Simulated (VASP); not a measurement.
# The band structure of BaF₂

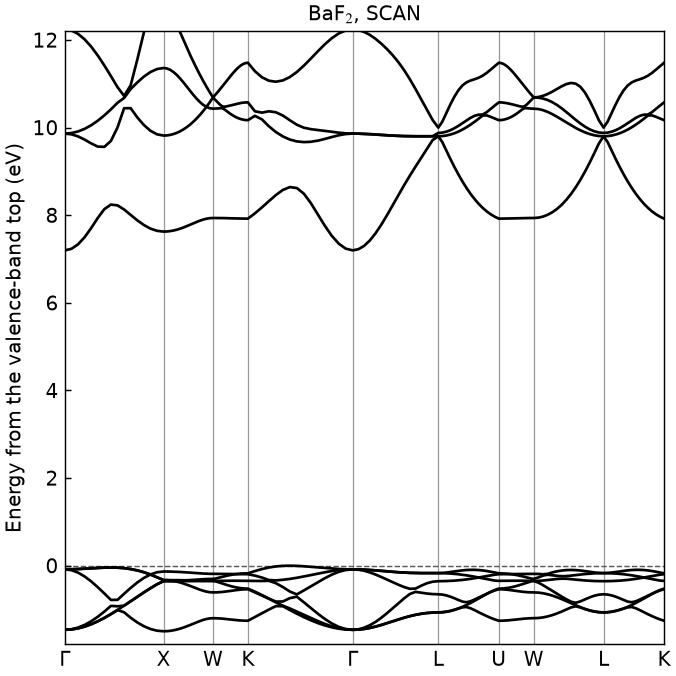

Frankdicksonite (BaF₂) (space group Fm3̄m, No. 225), with a = 6.212 Å. The bands below were taken from an SCAN calculation by VASP (8 × 8 × 8 k-points). Zero is the top of the valence band.

On the lines shown, the highest filled state is between K and Γ (about 40 % of the way from K), the lowest empty one at Γ. That makes an indirect gap of 7.20 eV. Vertical transitions start at 7.28 eV, at Γ. The uppermost set of filled bands, six in number, spans 1.5 eV on these lines. Spin–orbit coupling isn't included.

| point | highest filled (eV) | lowest empty (eV) | difference (eV) |
| --- | --- | --- | --- |
| Γ | −0.08 | 7.20 | 7.28 |
| X | −0.13 | 7.63 | 7.76 |
| W | −0.19 | 7.94 | 8.12 |
| K | −0.17 | 7.92 | 8.10 |
| L | −0.17 | 9.80 | 9.97 |
| U | −0.17 | 7.92 | 8.10 |

Run time: 13 min on 2 MPI ranks of AMD EPYC 7R43 (Zen 3), shared host (VASP, SCF and bands, SCAN, BaF2, 3 atoms, k-mesh 8×8×8, cutoff 520 eV).
